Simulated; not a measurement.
# Geometry relaxation, with input and output: CH$_{4}$AlClO$_{2}$

The run: geometry relaxation of CH$_{4}$AlClO$_{2}$. Method and program: RKS PBE0-D4/def2-TZVP.

The geometry is a transition state displaced along its imaginary mode. The reaction was set up to form O2–H5 and Al1–C4 and to break Al1–O2 and C4–H5 (atoms counted from 1 in the order of the input); sticks are drawn by distance alone. Figures and captions count atoms from 1; the log counts them from 0 in places.

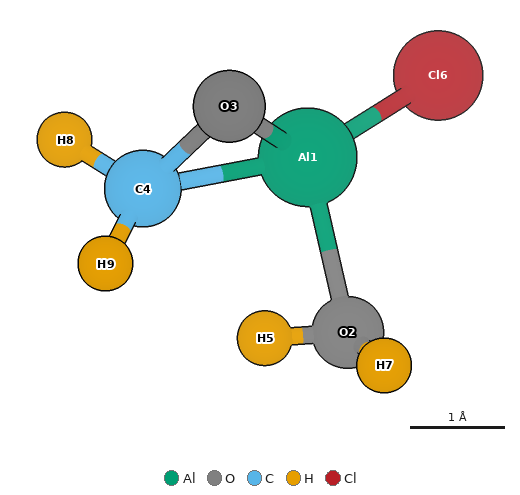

Figure 1. The starting structure (ball-and-stick view, seen at a tilt; atoms are numbered from 1 in the order of the input). Sticks mark near contacts.

### Input
```yaml
crystal:
  periodic: [false, false, false]
  atoms:
    - {symbol: Al, position_ang: [-0.323873, -0.757316, 0.510734]}
    - {symbol: O, position_ang: [-0.622554, 1.107735, 0.947464]}
    - {symbol: O, position_ang: [1.270185, -0.900754, -0.088057]}
    - {symbol: C, position_ang: [0.428691, -0.233882, -1.139426]}
    - {symbol: H, position_ang: [-0.401899, 1.217080, 0.087214]}
    - {symbol: Cl, position_ang: [-1.536207, -1.971186, 1.698073]}
    - {symbol: H, position_ang: [0.004201, 1.650629, 1.454910]}
    - {symbol: H, position_ang: [0.268344, -0.833449, -2.028694]}
    - {symbol: H, position_ang: [0.913013, 0.721143, -1.442117]}
basis:
  gaussian: {orbitals: def2-TZVP}
hamiltonian: {xc: pbe0, dispersion: d4}
relax: {f_tol: 0.005, max_steps: 200}
```

Machine: 4 threads of Intel Xeon @ 2.50GHz, 180 GiB of memory available, shared host.

Run as:
```bash
dft run in.yaml --threads 4 --pin off --events-out ev --progress --plain --max-ram 9574MiB
```

### The program's output
```
Functional definition: PBE0
  name "PBE0"
  cite "Adamo & Barone, J. Chem. Phys. 110, 6158 (1999) doi:10.1063/1.478522"
  cite "Perdew, Burke & Ernzerhof, Phys. Rev. Lett. 77, 3865 (1996) doi:10.1103/PhysRevLett.77.3865"
  parent pbe
  parameter a = 0.25
  parameter kappa = 0.804
  parameter beta = 0.06672455060314922
  exchange = (1 - a)*pbe_x(kappa = kappa, mu = beta*pi^2/3) + a*exact_x
  correlation = pbe_c(beta = beta)
1205 factors; their error is unknown
mean field evaluation 1: about -24297.2995 eV, gradient 7.3e1 eV
mean field evaluation 2: about -24270.1556 eV, gradient 1.3e2 eV
mean field evaluation 4: about -24307.1321 eV, gradient 8.4e0 eV
mean field evaluation 8: about -24307.2455 eV, gradient 2.5e-1 eV
mean field evaluation 16: about -24307.2958 eV, gradient 3.2e-4 eV
mean field -24307.29583807 eV, -893.2766459722 hartree, gradient 1.9e-5 eV, S^2 0.000000; 0 other end points of the search recorded, 0 dependent functions left out
the calculation of the forces begins
reference -24307.29586964 eV, -893.2766471322 hartree; 28, 28 occupied and 163, 163 virtual orbitals, 1205 factors
relax step   1: F+E_penalty+E_count = -24307.45414654 eV  Δ(F+E_penalty+E_count) = +0.000e0 eV  max|allowed force component| = 5.571e0 eV/Å  Δτ_max = 0.0000 Å  (30 SCF iters, accepted)
these checks for a lower state are left out or cut short: starts, cluster_reference, orbital_swaps, neighbouring_geometries, increment
1205 factors; their error is unknown
mean field -24307.65320490 eV, -893.2897789611 hartree, gradient 7.1e-6 eV, S^2 0.000000; 0 other end points of the search recorded, 0 dependent functions left out
[... from here on the field's lines of each further geometry are left out, up to the last ...]
relax step   2: F+E_penalty+E_count = -24307.81084367 eV  Δ(F+E_penalty+E_count) = -3.567e-1 eV  max|allowed force component| = 5.540e-1 eV/Å  Δτ_max = 0.1939 Å  (32 SCF iters, accepted)
relax step   3: F+E_penalty+E_count = -24307.86290215 eV  Δ(F+E_penalty+E_count) = -5.206e-2 eV  max|allowed force component| = 8.178e-1 eV/Å  Δτ_max = 0.1306 Å  (32 SCF iters, accepted)
relax step   4: F+E_penalty+E_count = -24307.90822653 eV  Δ(F+E_penalty+E_count) = -4.532e-2 eV  max|allowed force component| = 4.131e-1 eV/Å  Δτ_max = 0.2000 Å  (30 SCF iters, accepted)
relax step   5: F+E_penalty+E_count = -24307.92416920 eV  Δ(F+E_penalty+E_count) = -1.594e-2 eV  max|allowed force component| = 2.357e-1 eV/Å  Δτ_max = 0.0516 Å  (32 SCF iters, accepted)
relax step   6: F+E_penalty+E_count = -24307.93180346 eV  Δ(F+E_penalty+E_count) = -7.634e-3 eV  max|allowed force component| = 6.433e-1 eV/Å  Δτ_max = 0.1577 Å  (32 SCF iters, accepted)
relax step   7: F+E_penalty+E_count = -24307.94500222 eV  Δ(F+E_penalty+E_count) = -1.320e-2 eV  max|allowed force component| = 4.379e-1 eV/Å  Δτ_max = 0.1807 Å  (32 SCF iters, accepted)
relax step   8: F+E_penalty+E_count = -24307.78905307 eV  Δ(F+E_penalty+E_count) = +1.559e-1 eV  max|allowed force component| = 1.870e0 eV/Å  Δτ_max = 0.1994 Å  (36 SCF iters, rejected (line search))
relax step   9: F+E_penalty+E_count = -24307.97049532 eV  Δ(F+E_penalty+E_count) = -2.549e-2 eV  max|allowed force component| = 2.937e-1 eV/Å  Δτ_max = 0.0974 Å  (32 SCF iters, accepted)
relax step  10: F+E_penalty+E_count = -24307.98263638 eV  Δ(F+E_penalty+E_count) = -1.214e-2 eV  max|allowed force component| = 3.075e-1 eV/Å  Δτ_max = 0.0980 Å  (32 SCF iters, accepted)
relax step  11: F+E_penalty+E_count = -24307.99687164 eV  Δ(F+E_penalty+E_count) = -1.424e-2 eV  max|allowed force component| = 5.319e-1 eV/Å  Δτ_max = 0.1464 Å  (32 SCF iters, accepted)
relax step  12: F+E_penalty+E_count = -24308.00592454 eV  Δ(F+E_penalty+E_count) = -9.053e-3 eV  max|allowed force component| = 8.190e-1 eV/Å  Δτ_max = 0.1698 Å  (32 SCF iters, accepted)
relax step  13: F+E_penalty+E_count = -24308.02802059 eV  Δ(F+E_penalty+E_count) = -2.210e-2 eV  max|allowed force component| = 3.963e-1 eV/Å  Δτ_max = 0.1050 Å  (32 SCF iters, accepted)
relax step  14: F+E_penalty+E_count = -24308.04227240 eV  Δ(F+E_penalty+E_count) = -1.425e-2 eV  max|allowed force component| = 4.456e-1 eV/Å  Δτ_max = 0.1413 Å  (32 SCF iters, accepted)
relax step  15: F+E_penalty+E_count = -24308.04726614 eV  Δ(F+E_penalty+E_count) = -4.994e-3 eV  max|allowed force component| = 4.978e-2 eV/Å  Δτ_max = 0.0305 Å  (32 SCF iters, accepted)
relax step  16: F+E_penalty+E_count = -24308.04600168 eV  Δ(F+E_penalty+E_count) = +1.264e-3 eV  max|allowed force component| = 1.089e-1 eV/Å  Δτ_max = 0.0282 Å  (32 SCF iters, rejected (line search))
relax step  17: F+E_penalty+E_count = -24308.04818148 eV  Δ(F+E_penalty+E_count) = -9.153e-4 eV  max|allowed force component| = 1.719e-2 eV/Å  Δτ_max = 0.0138 Å  (32 SCF iters, accepted)
relax step  18: F+E_penalty+E_count = -24308.04850624 eV  Δ(F+E_penalty+E_count) = -3.248e-4 eV  max|allowed force component| = 2.847e-2 eV/Å  Δτ_max = 0.0149 Å  (33 SCF iters, accepted)
relax step  19: F+E_penalty+E_count = -24308.04941883 eV  Δ(F+E_penalty+E_count) = -9.126e-4 eV  max|allowed force component| = 2.920e-2 eV/Å  Δτ_max = 0.0528 Å  (31 SCF iters, accepted)
relax step  20: F+E_penalty+E_count = -24308.04958491 eV  Δ(F+E_penalty+E_count) = -1.661e-4 eV  max|allowed force component| = 1.929e-2 eV/Å  Δτ_max = 0.0163 Å  (32 SCF iters, accepted)
relax step  21: F+E_penalty+E_count = -24308.04961525 eV  Δ(F+E_penalty+E_count) = -3.034e-5 eV  max|allowed force component| = 9.822e-3 eV/Å  Δτ_max = 0.0097 Å  (33 SCF iters, accepted)
relax step  22: F+E_penalty+E_count = -24308.04961841 eV  Δ(F+E_penalty+E_count) = -3.153e-6 eV  max|allowed force component| = 8.031e-3 eV/Å  Δτ_max = 0.0016 Å  (33 SCF iters, accepted)
the calculation of the forces begins
reference -24307.89263291 eV, -893.2985777780 hartree; 28, 28 occupied and 163, 163 virtual orbitals, 1205 factors
relax step  23: F+E_penalty+E_count = -24308.04962299 eV  Δ(F+E_penalty+E_count) = -4.588e-6 eV  max|allowed force component| = 2.159e-3 eV/Å  Δτ_max = 0.0018 Å  (34 SCF iters, accepted)
1205 factors; their error is unknown
mean field evaluation 192: about -24307.8926 eV, gradient 1.8e-2 eV
```

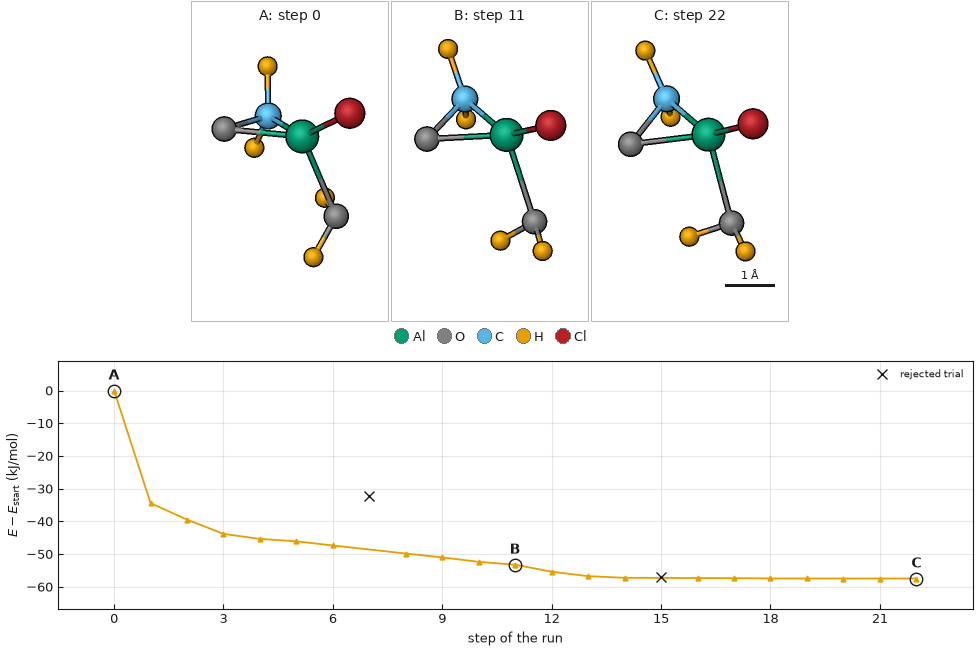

Figure 2. Frames of the relaxation (ball-and-stick view, seen at a tilt) above the curves, on which the letters mark them (the first geometry is step 0 here and step 1 in the log).

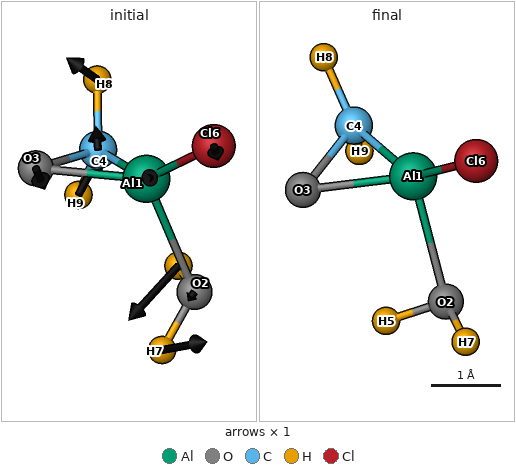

Figure 3. Before (left) and after (right) the relaxation, at one scale (ball-and-stick view, seen at a tilt). The black arrows give the displacements, at true length. The largest move after the best rigid fit is that of H5, 1.17 Å. Largest moves by element: H 1.17 Å, O 0.51 Å, C 0.37 Å, Al 0.34 Å, Cl 0.31 Å. Distances before and after: O2–H5 0.895 → 0.974 Å, Al1–O3 1.709 → 1.731 Å, C4–H9 1.113 → 1.092 Å, Al1–Cl6 2.086 → 2.101 Å. Among the angles that change: O2–Al1–C4 89.5° → 108.1°, Al1–O2–H5 82.1° → 97.3°, O2–Al1–O3 107.7° → 92.5°. Over 22 geometry steps the energy falls by 57.5 kJ/mol. Largest force component: 5.6 eV/Å at the start, 0.0022 eV/Å at the end. The line search rejected the trial steps at points 7, 15 (counted from 0) and went back. (Atoms are counted from 1 in the order of the input.)

```
mean field -24307.89260166 eV, -893.2985766295 hartree, gradient 2.1e-5 eV, S^2 0.000000; 1 other end points of the search recorded, 0 dependent functions left out
the calculation of the forces begins
reference -24307.89263291 eV, -893.2985777780 hartree; 28, 28 occupied and 163, 163 virtual orbitals, 1205 factors
Total energy: -24308.04965425 eV, -893.3043482057 hartree
Atom 0 at    -0.384435    -0.591450     0.269399 Å, force    -0.000495     0.000197    -0.001202 eV/Å
Atom 1 at    -0.566535     1.209772     0.971869 Å, force     0.000822     0.000192     0.000957 eV/Å
Atom 2 at     1.257495    -0.321849    -0.206658 Å, force     0.000975    -0.000738     0.001038 eV/Å
Atom 3 at     0.410386    -0.477702    -1.425876 Å, force    -0.002159     0.000599    -0.001170 eV/Å
Atom 4 at     0.350478     1.497796     0.812131 Å, force    -0.000688     0.000370    -0.000034 eV/Å
Atom 5 at    -1.391714    -1.703338     1.740060 Å, force    -0.000016    -0.000096     0.000367 eV/Å
Atom 6 at    -0.787438     1.327456     1.903208 Å, force     0.000402    -0.000278    -0.000832 eV/Å
Atom 7 at     0.693780    -1.355243    -2.008803 Å, force     0.001429    -0.000089     0.000583 eV/Å
Atom 8 at     0.417884     0.414559    -2.055229 Å, force    -0.000270    -0.000158     0.000293 eV/Å
Dipole moment:    -0.286362     0.764141     0.463030 e Å
```

### Trajectory as extended XYZ (Å, eV, eV/Å), 11 of the 23 frames kept, from step=1 to step=23
```
9
Properties=species:S:1:pos:R:3:forces:R:3 step=1 energy=-24307.45415
Al   -0.3239   -0.7573    0.5107   -0.0648  -0.3447   0.1897
O    -0.6226    1.1077    0.9475   -0.8417  -0.1944   5.5712
O     1.2702   -0.9008   -0.0881   -0.2059   0.0092  -0.0960
C     0.4287   -0.2339   -1.1394    0.3733   0.2468  -0.2937
H    -0.4019    1.2171    0.0872    1.0622   1.0837  -5.3993
Cl   -1.5362   -1.9712    1.6981    0.0616   0.1076  -0.0441
H     0.0042    1.6506    1.4549   -0.2935  -0.3045   0.1798
H     0.2683   -0.8334   -2.0287    0.3021  -0.2630  -0.1925
H     0.9130    0.7211   -1.4421   -0.3932  -0.3407   0.0849
9
Properties=species:S:1:pos:R:3:forces:R:3 step=3 energy=-24307.86290
Al   -0.3568   -0.7216    0.4446    0.0144   0.0358  -0.0793
O    -0.6128    1.1254    1.0497    0.2807   0.2626  -0.6295
O     1.2714   -0.7776   -0.0754   -0.0931   0.1019  -0.1941
C     0.4259   -0.3237   -1.2366    0.1703  -0.1774   0.1050
H    -0.3990    1.4626    0.1404   -0.1254  -0.0335   0.8178
Cl   -1.5484   -1.9147    1.6665   -0.0137  -0.0129   0.0432
H     0.0013    1.5343    1.6828   -0.1606  -0.1948  -0.2427
H     0.4579   -1.0422   -2.0651   -0.0091   0.1334   0.1567
H     0.7602    0.6576   -1.6068   -0.0635  -0.1150   0.0230
9
Properties=species:S:1:pos:R:3:forces:R:3 step=5 energy=-24307.92417
Al   -0.3703   -0.6767    0.3792    0.0134  -0.0735   0.1170
O    -0.6197    1.1402    1.0705    0.1223   0.1783  -0.1345
O     1.2838   -0.7040   -0.0882   -0.0837   0.0309  -0.0057
C     0.4495   -0.3904   -1.2819    0.0554   0.0659  -0.1011
H    -0.4038    1.6675    0.2808   -0.0268  -0.0661   0.2357
Cl   -1.5298   -1.8857    1.6296    0.0101   0.0468   0.0320
H    -0.0356    1.4415    1.7835   -0.1116  -0.1258  -0.1209
H     0.5126   -1.1673   -2.0439    0.0245  -0.0357  -0.0354
H     0.7131    0.5750   -1.7295   -0.0036  -0.0208   0.0130
9
Properties=species:S:1:pos:R:3:forces:R:3 step=8 energy=-24307.78905 accepted=F
Al   -0.4418   -0.6203    0.2760    1.7480  -0.5320   0.1072
O    -0.5700    1.1293    1.0196   -0.1546   0.7123   0.0507
O     1.3345   -0.6207   -0.1197   -1.8695   0.3047  -0.6510
C     0.4905   -0.4563   -1.3477   -0.1987  -0.1011   0.1329
H    -0.0291    1.7327    0.4895    0.0526  -0.1209   0.0335
Cl   -1.4311   -1.7924    1.7088   -0.0956   0.0717  -0.0397
H    -0.4648    1.3828    1.9467   -0.0596  -0.3049  -0.0646
H     0.5737   -1.2545   -2.0888    0.1441  -0.1311   0.2037
H     0.5379    0.4993   -1.8843    0.4334   0.1014   0.2272
9
Properties=species:S:1:pos:R:3:forces:R:3 step=10 energy=-24307.98264
Al   -0.3625   -0.6404    0.3075    0.1636   0.0061  -0.0197
O    -0.6316    1.1569    1.0103    0.2401   0.3075   0.0704
O     1.2963   -0.6146   -0.1633   -0.1230   0.0560  -0.0353
C     0.4490   -0.4485   -1.3768   -0.0538  -0.0420  -0.0019
H    -0.0508    1.7540    0.5056   -0.1513  -0.2204   0.2046
Cl   -1.4290   -1.7436    1.7359   -0.0169  -0.0061   0.0132
H    -0.4634    1.3068    1.9550   -0.0927  -0.0908  -0.2687
H     0.5666   -1.2724   -2.0833    0.0110  -0.0034   0.0216
H     0.6253    0.5018   -1.8908    0.0230  -0.0068   0.0159
9
Properties=species:S:1:pos:R:3:forces:R:3 step=12 energy=-24308.00593
Al   -0.3617   -0.5988    0.2749    0.3182  -0.0239  -0.0439
O    -0.6058    1.1855    0.9916    0.6297   0.6496   0.5139
O     1.3028   -0.5013   -0.2018   -0.3234   0.0855  -0.1097
C     0.4368   -0.4794   -1.4201   -0.0246  -0.0057  -0.0407
H     0.1839    1.7105    0.7114   -0.7057  -0.5603   0.3152
Cl   -1.3876   -1.6852    1.7515   -0.0386  -0.0129   0.0146
H    -0.7054    1.2662    1.9655    0.0764  -0.0846  -0.8190
H     0.6041   -1.3419   -2.0700    0.0225   0.0196   0.0715
H     0.5328    0.4443   -2.0030    0.0455  -0.0673   0.0980
9
Properties=species:S:1:pos:R:3:forces:R:3 step=14 energy=-24308.04227
Al   -0.3475   -0.5782    0.2690    0.0045   0.0193  -0.0683
O    -0.5736    1.2169    0.9866    0.4043   0.1587   0.2146
O     1.2911   -0.3820   -0.2361   -0.0624   0.0235   0.0099
C     0.4144   -0.4928   -1.4436    0.0193  -0.0224  -0.0011
H     0.3180    1.6081    0.8663   -0.4456  -0.2230   0.0424
Cl   -1.3831   -1.6691    1.7420    0.0224   0.0200  -0.0032
H    -0.8231    1.2760    1.9226    0.0641   0.0066  -0.2566
H     0.6479   -1.3808   -2.0363   -0.0041   0.0477   0.0335
H     0.4556    0.4019   -2.0704   -0.0026  -0.0305   0.0288
9
Properties=species:S:1:pos:R:3:forces:R:3 step=16 energy=-24308.04600 accepted=F
Al   -0.3603   -0.5936    0.2710    0.0527   0.0217  -0.0501
O    -0.5588    1.2067    0.9778    0.0037  -0.0042   0.0058
O     1.2794   -0.3874   -0.2298   -0.0447   0.1001   0.0700
C     0.4068   -0.4838   -1.4379    0.0736  -0.1089   0.0104
H     0.3328    1.5717    0.8583    0.0067  -0.0279  -0.0237
Cl   -1.3769   -1.6842    1.7530   -0.0075   0.0026   0.0010
H    -0.8307    1.3143    1.8964   -0.0092  -0.0025   0.0246
H     0.6665   -1.3599   -2.0334   -0.0791  -0.0037  -0.0505
H     0.4411    0.4162   -2.0553    0.0037   0.0228   0.0125
9
Properties=species:S:1:pos:R:3:forces:R:3 step=19 energy=-24308.04942
Al   -0.3763   -0.5896    0.2694   -0.0210  -0.0258   0.0082
O    -0.5646    1.2062    0.9755    0.0115   0.0292  -0.0095
O     1.2640   -0.3353   -0.2131    0.0192   0.0105   0.0104
C     0.4109   -0.4806   -1.4289    0.0030  -0.0112  -0.0261
H     0.3443    1.5198    0.8228   -0.0125  -0.0108   0.0057
Cl   -1.3903   -1.6950    1.7421    0.0043   0.0002  -0.0039
H    -0.7977    1.3200    1.9042    0.0007   0.0015   0.0114
H     0.6856   -1.3586   -2.0158   -0.0055   0.0045   0.0043
H     0.4239    0.4132   -2.0561    0.0004   0.0017  -0.0004
9
Properties=species:S:1:pos:R:3:forces:R:3 step=21 energy=-24308.04961
Al   -0.3850   -0.5915    0.2690   -0.0005  -0.0014   0.0051
O    -0.5659    1.2095    0.9721   -0.0063  -0.0006  -0.0092
O     1.2571   -0.3214   -0.2062    0.0027   0.0008  -0.0052
C     0.4107   -0.4777   -1.4257   -0.0051  -0.0007  -0.0043
H     0.3509    1.4976    0.8121    0.0054   0.0002  -0.0004
Cl   -1.3920   -1.7037    1.7398    0.0001   0.0007  -0.0009
H    -0.7872    1.3279    1.9030   -0.0017   0.0008   0.0098
H     0.6947   -1.3552   -2.0086    0.0010   0.0016   0.0015
H     0.4166    0.4144   -2.0554    0.0044  -0.0015   0.0034
9
Properties=species:S:1:pos:R:3:forces:R:3 step=23 energy=-24308.04962
Al   -0.3844   -0.5915    0.2694   -0.0005   0.0002  -0.0012
O    -0.5665    1.2098    0.9719    0.0008   0.0002   0.0010
O     1.2575   -0.3218   -0.2067    0.0010  -0.0007   0.0010
C     0.4104   -0.4777   -1.4259   -0.0022   0.0006  -0.0012
H     0.3505    1.4978    0.8121   -0.0007   0.0004   0.0000
Cl   -1.3917   -1.7033    1.7401    0.0000  -0.0001   0.0004
H    -0.7874    1.3275    1.9032    0.0004  -0.0003  -0.0008
H     0.6938   -1.3552   -2.0088    0.0014  -0.0001   0.0006
H     0.4179    0.4146   -2.0552   -0.0003  -0.0002   0.0003
```

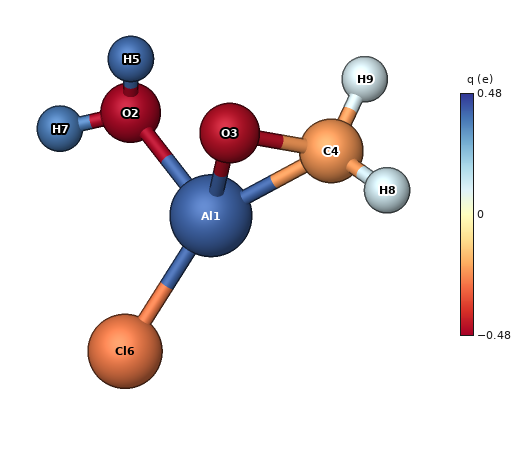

Figure 4. Mulliken charges, as the colour of each atom (ball-and-stick view, seen at a tilt; atoms are numbered from 1 in the order of the input). By element: Al +0.40, O −0.46 to −0.45, C −0.22, H +0.10 to +0.39 and Cl −0.26 e.

### Key numbers

| quantity | value |
| --- | --- |
| outcome | converged |
| total energy | −24308.0497 eV |
| mean-field energy | −24307.8926 eV |
| dispersion energy | −0.1570 eV |
| SCF solution under orbital rotations | stable |
| largest force (length of the vector) at the end | 0.003 eV/Å |
| dipole moment | 4.51 D |
| wall time | 2.5 min (CPU time 8.2 min) |
| peak memory | 0.51 GiB |
